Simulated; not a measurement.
# Run report: MoS2, geometry relaxation (part 1 of 3)

- system: MoS2 (P6₃/mmc, 6 atoms in the cell)
- method: DFT PBE, scalar-relativistic, plane waves, PAW, no spin polarisation

The structure derives from a Materials Project entry. Figures and captions count atoms from 1; the log counts them from 0 in places.

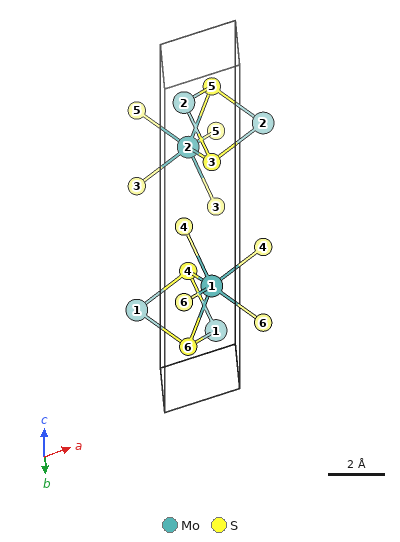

*The input geometry (ball-and-stick view of the cell of the calculation, seen at an oblique angle; neighbours outside the cell are drawn fainter; atoms are numbered from 1 in the order of the input).*

## Input file
```yaml
crystal:
  lattice:
    - [3.19223791, 0.0, 0.0]
    - [-1.59611896, 2.76455913, 0.0]
    - [0.0, 0.0, 13.378294]
  atoms:
    - { symbol: Mo, position: [0.66666667, 0.33333333, 0.25] }
    - { symbol: Mo, position: [0.33333333, 0.66666667, 0.75] }
    - { symbol: S, position: [0.66666667, 0.33333333, 0.633082] }
    - { symbol: S, position: [0.33333333, 0.66666667, 0.366918] }
    - { symbol: S, position: [0.66666667, 0.33333333, 0.866918] }
    - { symbol: S, position: [0.33333333, 0.66666667, 0.133082] }
basis:
  ecutwfc: 420
kpoints:
  mp_grid: { grid: [12, 12, 2] }
hamiltonian:
  xc: pbe
scf:
  occupations: { method: gaussian, width: 0.02 }
output:
  forces: true
  stress: true
  eigenvalues: true
  write_density: true
  write_potential: true
  elf: true
  volumetric_format: npy
relax:
  adjacent_minimum: "off"
  f_tol: 0.005
  max_steps: 80
  cell: { stress_tol: 0.05 }
```

Hardware: 8 threads of Intel Xeon (Sapphire Rapids), 64 GiB of memory available, shared host.

Launch command:
```bash
dft run input.yaml --threads 8 --pin off --max-ram 20480MiB --backend cpu --events-out ev --progress --plain --runs-dir out
```

## What the program printed
```
Engine: dft, x86_64-unknown-linux-gnu
Pseudopotentials: kind: paw
Pseudopotential: Mo, paw, valence charge 14, recommended cutoff 420 eV (normal), Mo.paw
Pseudopotential: S, paw, valence charge 6, recommended cutoff 420 eV (normal), S.paw
Functional definition: PBE
  parameter kappa = 0.804
  parameter beta = 0.06672455060314922
  exchange = pbe_x(kappa = kappa, mu = beta*pi^2/3)
  correlation = pbe_c(beta = beta)
Crystal: 6 atoms, lattice volume = 118.065 Å³
Basis set: ecut = 420 eV, 2325 PW (Γ), exchange–correlation on 48×48×180 points (8 copies of the dense FFT grid, shifted against one another)
Bands: 32, of which v1, the nominal top of the filled ones, is band 26 counted from 1 (25 counted from 0)
Symmetry: 24 space group operations
Space group: P63/mmc (ITA 194), of the structure as read, at distance tolerance 4.9e-5 Å
k-points: 38 of 288
Non-local potential: Mo, projectors of the file, l = 0: 3, l = 1: 2, l = 2: 2, l = 3: 1
Non-local potential: S, projectors of the file, l = 0: 2, l = 1: 2, l = 2: 2
PAW form: soft (Blöchl's): semilocal exchange-correlation on the pseudo side does not see the compensation charge
PAW one-centre angular grid: Mo, 590 points (default); XC on 64 Gauss nodes
PAW one-centre angular grid: S, 110 points (default); XC on 64 Gauss nodes
Initial density: superposition of atomic densities (neutral atoms: chi_scale 0, normalization atom), corrected by the library's trained network
Initial wavefunctions: pseudopotential atomic-orbital guess
Functional: x = pbe(κ = 0.804, μ = 0.2195149727645171), c = pbe(β = 0.06672455060314922)
SCF iter   1: F=—  HF=-13525.611763 eV  |F-HF|=—  |Δ(HF+E_count)|=         —  Δρ=5.17e-3  dr2=1.20e-2  ethr=1.77e-3  ⟨swp⟩=7.1  Hψ=5400  notcnv=0
preconditioner: auto → Resta (q_TF=auto, 2.380 Å⁻¹)  ε∞=8.2  [insulator: Δε(μ)=1.192 eV  Ē_g=7.629 eV  σ=0.020 eV  W_gap=1.00  n_scr=28 (ndim 8)  ℏωp=20.5 eV  f_vac=0.086  D(μ)=0.00/eV (n_scr^D=0)  ε∞_Penn≈8.2]
SCF iter   2: F=—  HF=-13525.620938 eV  |F-HF|=—  |Δ(HF+E_count)|=   9.18e-3  Δρ=2.95e-3  dr2=2.87e-3  ethr=2.30e-5  ⟨swp⟩=2.1  Hψ=2395  notcnv=0  defer=61
SCF iter   3: F=—  HF=-13525.625712 eV  |F-HF|=—  |Δ(HF+E_count)|=   4.77e-3  Δρ=1.10e-3  dr2=1.42e-3  ethr=5.52e-6  ⟨swp⟩=2.0  Hψ=1850  notcnv=0  defer=61
SCF iter   4: F=—  HF=-13525.626281 eV  |F-HF|=—  |Δ(HF+E_count)|=   5.69e-4  Δρ=1.43e-4  dr2=3.30e-5  ethr=2.73e-6  ⟨swp⟩=2.0  Hψ=1754  notcnv=0  defer=61
SCF iter   5: F=—  HF=-13525.626366 eV  |F-HF|=—  |Δ(HF+E_count)|=   8.45e-5  Δρ=5.18e-5  dr2=1.17e-5  ethr=6.35e-8  ⟨swp⟩=2.0  Hψ=1825  notcnv=0  defer=61
SCF iter   6: F=—  HF=-13525.626367 eV  |F-HF|=—  |Δ(HF+E_count)|=   7.97e-7  Δρ=2.80e-5  dr2=2.71e-6  ethr=2.25e-8  ⟨swp⟩=2.1  Hψ=1558  notcnv=0  defer=61
SCF iter   7: F=-13525.626367 eV  HF=-13525.626367 eV  |F-HF|=1.34e-8  |Δ(HF+E_count)|=   4.77e-7  Δρ=4.21e-6  dr2=1.81e-8  ethr=1.92e-10  ⟨swp⟩=11.3  Hψ=9285  notcnv=0
SCF 1 converged in 7 iterations: F = -13525.626367 eV  dr2 = 1.81e-8
  greatest PAW one-centre occupation: 0.998 electrons in one spin orbital (limit 2), on the Mo atom at site 1 (counted from 0), in its partial waves of l = 0
relax step   1: F+E_penalty+E_count = -13525.62636700 eV  Δ(F+E_penalty+E_count) = +0.000e0 eV  max|allowed force component| = 9.256e-2 eV/Å  Δτ_max = 0.0000 Å  P = -0.537 GPa  Ω = 118.065 Å³  (7 SCF iters, dr2 threshold 1.00e-7 eV, accepted)
Crystal: 6 atoms, lattice volume = 119.184 Å³
Basis set: ecut = 420 eV, 2373 PW (Γ), exchange–correlation on 48×48×180 points (8 copies of the dense FFT grid, shifted against one another)
Initial density: handed on by an earlier stage of this run
Initial wavefunctions: those handed on with the density
iter 1 solved again at ethr=1.33e-5 eV; its pass at ethr=3.10e-3 eV (dr2=6.93e-3 eV) is discarded
SCF iter   1: F=—  HF=-13525.633338 eV  |F-HF|=—  |Δ(HF+E_count)|=         —  Δρ=2.33e-3  dr2=7.92e-3  ethr=1.33e-5  ⟨swp⟩=2.0  Hψ=7490  notcnv=0
preconditioner: auto → Resta (q_TF=auto, 2.376 Å⁻¹)  ε∞=8.1  [insulator: Δε(μ)=1.262 eV  Ē_g=7.666 eV  σ=0.020 eV  W_gap=1.00  n_scr=28 (ndim 8)  ℏωp=20.4 eV  f_vac=0.108  D(μ)=0.00/eV (n_scr^D=0)  ε∞_Penn≈8.1]
SCF iter   2: F=—  HF=-13525.632309 eV  |F-HF|=—  |Δ(HF+E_count)|=   1.03e-3  Δρ=1.12e-3  dr2=1.29e-3  ethr=1.33e-5  ⟨swp⟩=2.1  Hψ=1768  notcnv=0
SCF iter   3: F=—  HF=-13525.632195 eV  |F-HF|=—  |Δ(HF+E_count)|=   1.13e-4  Δρ=6.27e-4  dr2=3.72e-4  ethr=2.49e-6  ⟨swp⟩=2.2  Hψ=1519  notcnv=0
SCF iter   4: F=—  HF=-13525.632179 eV  |F-HF|=—  |Δ(HF+E_count)|=   1.64e-5  Δρ=1.10e-4  dr2=2.11e-5  ethr=7.16e-7  ⟨swp⟩=2.1  Hψ=1821  notcnv=0
SCF iter   5: F=—  HF=-13525.632192 eV  |F-HF|=—  |Δ(HF+E_count)|=   1.36e-5  Δρ=5.45e-5  dr2=1.02e-5  ethr=4.05e-8  ⟨swp⟩=2.0  Hψ=1784  notcnv=0
SCF iter   6: F=-13525.632194 eV  HF=-13525.632193 eV  |F-HF|=3.12e-7  |Δ(HF+E_count)|=   1.09e-6  Δρ=1.20e-5  dr2=2.27e-7  ethr=1.15e-9  ⟨swp⟩=8.1  Hψ=8940  notcnv=0
SCF 2 converged in 6 iterations: F = -13525.632194 eV  dr2 = 2.27e-7
relax step   2: F+E_penalty+E_count = -13525.63219370 eV  Δ(F+E_penalty+E_count) = -5.827e-3 eV  max|allowed force component| = 2.346e-2 eV/Å  Δτ_max = 0.0261 Å  P = +0.372 GPa  Ω = 119.184 Å³  energy of the carried Pulay correction = -1.114e-4 eV  (6 SCF iters, dr2 threshold 6.00e-7 eV, accepted)
Crystal: 6 atoms, lattice volume = 121.956 Å³
Basis set: ecut = 420 eV, 2387 PW (Γ), exchange–correlation on 48×48×180 points (8 copies of the dense FFT grid, shifted against one another)
iter 1 solved again at ethr=2.01e-5 eV; its pass at ethr=3.10e-3 eV (dr2=1.04e-2 eV) is discarded
SCF iter   1: F=—  HF=-13525.637668 eV  |F-HF|=—  |Δ(HF+E_count)|=         —  Δρ=3.19e-3  dr2=1.15e-2  ethr=2.01e-5  ⟨swp⟩=2.1  Hψ=7120  notcnv=0
preconditioner: auto → Resta (q_TF=auto, 2.367 Å⁻¹)  ε∞=7.9  [insulator: Δε(μ)=1.280 eV  Ē_g=7.667 eV  σ=0.020 eV  W_gap=1.00  n_scr=28 (ndim 8)  ℏωp=20.2 eV  f_vac=0.134  D(μ)=0.00/eV (n_scr^D=0)  ε∞_Penn≈7.9]
SCF iter   2: F=—  HF=-13525.635861 eV  |F-HF|=—  |Δ(HF+E_count)|=   1.81e-3  Δρ=1.57e-3  dr2=3.40e-3  ethr=2.01e-5  ⟨swp⟩=2.2  Hψ=1864  notcnv=0
SCF iter   3: F=—  HF=-13525.635519 eV  |F-HF|=—  |Δ(HF+E_count)|=   3.43e-4  Δρ=8.73e-4  dr2=1.01e-3  ethr=6.54e-6  ⟨swp⟩=2.4  Hψ=1628  notcnv=0
SCF iter   4: F=—  HF=-13525.635468 eV  |F-HF|=—  |Δ(HF+E_count)|=   5.10e-5  Δρ=1.72e-4  dr2=1.05e-4  ethr=1.93e-6  ⟨swp⟩=2.4  Hψ=1871  notcnv=0
SCF iter   5: F=—  HF=-13525.635515 eV  |F-HF|=—  |Δ(HF+E_count)|=   4.77e-5  Δρ=5.07e-5  dr2=8.90e-6  ethr=2.02e-7  ⟨swp⟩=2.0  Hψ=1684  notcnv=0
SCF iter   6: F=-13525.635523 eV  HF=-13525.635523 eV  |F-HF|=3.86e-7  |Δ(HF+E_count)|=   7.51e-6  Δρ=1.04e-5  dr2=1.45e-7  ethr=1.15e-9  ⟨swp⟩=8.9  Hψ=9980  notcnv=0
SCF 3 converged in 6 iterations: F = -13525.635523 eV  dr2 = 1.45e-7
relax step   3: F+E_penalty+E_count = -13525.63552321 eV  Δ(F+E_penalty+E_count) = -3.330e-3 eV  max|allowed force component| = 9.867e-2 eV/Å  Δτ_max = 0.0367 Å  P = +0.488 GPa  Ω = 121.956 Å³  energy of the carried Pulay correction = -3.830e-4 eV  (6 SCF iters, dr2 threshold 6.00e-7 eV, accepted)
Crystal: 6 atoms, lattice volume = 124.717 Å³
Basis set: ecut = 420 eV, 2459 PW (Γ), exchange–correlation on 48×48×180 points (8 copies of the dense FFT grid, shifted against one another)
iter 1 solved again at ethr=2.75e-5 eV; its pass at ethr=3.10e-3 eV (dr2=1.43e-2 eV) is discarded
SCF iter   1: F=—  HF=-13525.640708 eV  |F-HF|=—  |Δ(HF+E_count)|=         —  Δρ=3.32e-3  dr2=1.45e-2  ethr=2.75e-5  ⟨swp⟩=2.2  Hψ=7434  notcnv=0
preconditioner: auto → Resta (q_TF=auto, 2.358 Å⁻¹)  ε∞=7.8  [insulator: Δε(μ)=1.389 eV  Ē_g=7.663 eV  σ=0.020 eV  W_gap=1.00  n_scr=28 (ndim 8)  ℏωp=20.0 eV  f_vac=0.155  D(μ)=0.00/eV (n_scr^D=0)  ε∞_Penn≈7.8]
SCF iter   2: F=—  HF=-13525.638774 eV  |F-HF|=—  |Δ(HF+E_count)|=   1.93e-3  Δρ=1.63e-3  dr2=3.45e-3  ethr=2.75e-5  ⟨swp⟩=2.0  Hψ=1756  notcnv=0
SCF iter   3: F=—  HF=-13525.638489 eV  |F-HF|=—  |Δ(HF+E_count)|=   2.85e-4  Δρ=9.15e-4  dr2=1.04e-3  ethr=6.64e-6  ⟨swp⟩=2.2  Hψ=1596  notcnv=0
SCF iter   4: F=—  HF=-13525.638462 eV  |F-HF|=—  |Δ(HF+E_count)|=   2.71e-5  Δρ=1.83e-4  dr2=9.77e-5  ethr=2.00e-6  ⟨swp⟩=2.2  Hψ=1742  notcnv=0
SCF iter   5: F=—  HF=-13525.638523 eV  |F-HF|=—  |Δ(HF+E_count)|=   6.13e-5  Δρ=4.51e-5  dr2=8.70e-6  ethr=1.88e-7  ⟨swp⟩=2.2  Hψ=1740  notcnv=0
SCF iter   6: F=-13525.638530 eV  HF=-13525.638529 eV  |F-HF|=6.96e-8  |Δ(HF+E_count)|=   6.43e-6  Δρ=1.67e-5  dr2=4.71e-7  ethr=1.15e-9  ⟨swp⟩=9.1  Hψ=10025  notcnv=0
SCF 4 converged in 6 iterations: F = -13525.638530 eV  dr2 = 4.71e-7
relax step   4: F+E_penalty+E_count = -13525.63852955 eV  Δ(F+E_penalty+E_count) = -3.006e-3 eV  max|allowed force component| = 3.615e-2 eV/Å  Δτ_max = 0.0334 Å  P = +0.415 GPa  Ω = 124.717 Å³  energy of the carried Pulay correction = -6.475e-4 eV  (6 SCF iters, dr2 threshold 6.00e-7 eV, accepted)
Crystal: 6 atoms, lattice volume = 126.470 Å³
Basis set: ecut = 420 eV, 2461 PW (Γ), exchange–correlation on 48×48×180 points (8 copies of the dense FFT grid, shifted against one another)
iter 1 solved again at ethr=5.05e-6 eV; its pass at ethr=3.10e-3 eV (dr2=2.63e-3 eV) is discarded
SCF iter   1: F=—  HF=-13525.639947 eV  |F-HF|=—  |Δ(HF+E_count)|=         —  Δρ=1.51e-3  dr2=2.70e-3  ethr=5.05e-6  ⟨swp⟩=2.0  Hψ=7271  notcnv=0
preconditioner: auto → Resta (q_TF=auto, 2.353 Å⁻¹)  ε∞=7.7  [insulator: Δε(μ)=1.397 eV  Ē_g=7.657 eV  σ=0.020 eV  W_gap=1.00  n_scr=28 (ndim 8)  ℏωp=19.8 eV  f_vac=0.163  D(μ)=0.00/eV (n_scr^D=0)  ε∞_Penn≈7.7]
SCF iter   2: F=—  HF=-13525.639481 eV  |F-HF|=—  |Δ(HF+E_count)|=   4.67e-4  Δρ=7.51e-4  dr2=9.56e-4  ethr=5.05e-6  ⟨swp⟩=2.8  Hψ=1930  notcnv=0
SCF iter   3: F=—  HF=-13525.639372 eV  |F-HF|=—  |Δ(HF+E_count)|=   1.08e-4  Δρ=3.95e-4  dr2=2.62e-4  ethr=1.84e-6  ⟨swp⟩=2.2  Hψ=1532  notcnv=0
SCF iter   4: F=—  HF=-13525.639333 eV  |F-HF|=—  |Δ(HF+E_count)|=   3.98e-5  Δρ=8.75e-5  dr2=3.52e-5  ethr=5.03e-7  ⟨swp⟩=2.6  Hψ=1934  notcnv=0
SCF iter   5: F=—  HF=-13525.639341 eV  |F-HF|=—  |Δ(HF+E_count)|=   7.88e-6  Δρ=3.24e-5  dr2=3.47e-6  ethr=6.78e-8  ⟨swp⟩=2.0  Hψ=1646  notcnv=0
SCF iter   6: F=-13525.639343 eV  HF=-13525.639343 eV  |F-HF|=1.68e-7  |Δ(HF+E_count)|=   2.09e-6  Δρ=6.28e-6  dr2=7.30e-8  ethr=9.24e-10  ⟨swp⟩=8.3  Hψ=9285  notcnv=0
SCF 5 converged in 6 iterations: F = -13525.639343 eV  dr2 = 7.30e-8
relax step   5: F+E_penalty+E_count = -13525.63934286 eV  Δ(F+E_penalty+E_count) = -8.133e-4 eV  max|allowed force component| = 1.097e-2 eV/Å  Δτ_max = 0.0164 Å  P = +0.065 GPa  Ω = 126.470 Å³  energy of the carried Pulay correction = -8.123e-4 eV  (6 SCF iters, dr2 threshold 4.80e-7 eV, accepted)
Crystal: 6 atoms, lattice volume = 127.222 Å³
Basis set: ecut = 420 eV, 2497 PW (Γ), exchange–correlation on 48×48×180 points (8 copies of the dense FFT grid, shifted against one another)
iter 1 solved again at ethr=1.53e-6 eV; its pass at ethr=3.10e-3 eV (dr2=7.96e-4 eV) is discarded
SCF iter   1: F=—  HF=-13525.639484 eV  |F-HF|=—  |Δ(HF+E_count)|=         —  Δρ=7.58e-4  dr2=6.97e-4  ethr=1.53e-6  ⟨swp⟩=3.0  Hψ=6852  notcnv=0
preconditioner: auto → Resta (q_TF=auto, 2.350 Å⁻¹)  ε∞=7.7  [insulator: Δε(μ)=1.405 eV  Ē_g=7.657 eV  σ=0.020 eV  W_gap=1.00  n_scr=28 (ndim 8)  ℏωp=19.8 eV  f_vac=0.169  D(μ)=0.00/eV (n_scr^D=0)  ε∞_Penn≈7.7]
SCF iter   2: F=—  HF=-13525.639375 eV  |F-HF|=—  |Δ(HF+E_count)|=   1.09e-4  Δρ=3.74e-4  dr2=2.11e-4  ethr=1.34e-6  ⟨swp⟩=2.6  Hψ=1801  notcnv=0
SCF iter   3: F=—  HF=-13525.639356 eV  |F-HF|=—  |Δ(HF+E_count)|=   1.91e-5  Δρ=2.10e-4  dr2=6.18e-5  ethr=4.06e-7  ⟨swp⟩=2.4  Hψ=1600  notcnv=0
SCF iter   4: F=—  HF=-13525.639368 eV  |F-HF|=—  |Δ(HF+E_count)|=   1.17e-5  Δρ=3.99e-5  dr2=6.81e-6  ethr=1.19e-7  ⟨swp⟩=2.6  Hψ=1918  notcnv=0
SCF iter   5: F=—  HF=-13525.639367 eV  |F-HF|=—  |Δ(HF+E_count)|=   6.10e-7  Δρ=1.43e-5  dr2=8.00e-7  ethr=1.31e-8  ⟨swp⟩=2.0  Hψ=1650  notcnv=0
SCF iter   6: F=-13525.639368 eV  HF=-13525.639368 eV  |F-HF|=3.37e-8  |Δ(HF+E_count)|=   4.10e-7  Δρ=2.79e-6  dr2=1.29e-8  ethr=6.53e-11  ⟨swp⟩=7.6  Hψ=8702  notcnv=0
SCF 6 converged in 6 iterations: F = -13525.639368 eV  dr2 = 1.29e-8
relax step   6: F+E_penalty+E_count = -13525.63936771 eV  Δ(F+E_penalty+E_count) = -2.485e-5 eV  max|allowed force component| = 3.469e-3 eV/Å  Δτ_max = 0.0080 Å  P = +0.009 GPa  Ω = 127.222 Å³  energy of the carried Pulay correction = -8.823e-4 eV  (6 SCF iters, dr2 threshold 3.40e-8 eV, accepted)
Basis set: ecut = 420 eV, 2497 PW (Γ), exchange–correlation on 48×48×200 points (8 copies of the dense FFT grid, shifted against one another)
Initial wavefunctions: pseudopotential atomic-orbital guess (no wavefunctions were taken with the density)
iter 1 solved again at ethr=1.72e-7 eV; its pass at ethr=3.10e-3 eV (dr2=8.95e-5 eV) is discarded
```

The PBE cell relaxation behind this (6 atoms in its input) took 11 s (wall time) on 8 threads of Intel Xeon Platinum 8488C (Sapphire Rapids). The machine was shared, so the time is rough. The program was a development build.
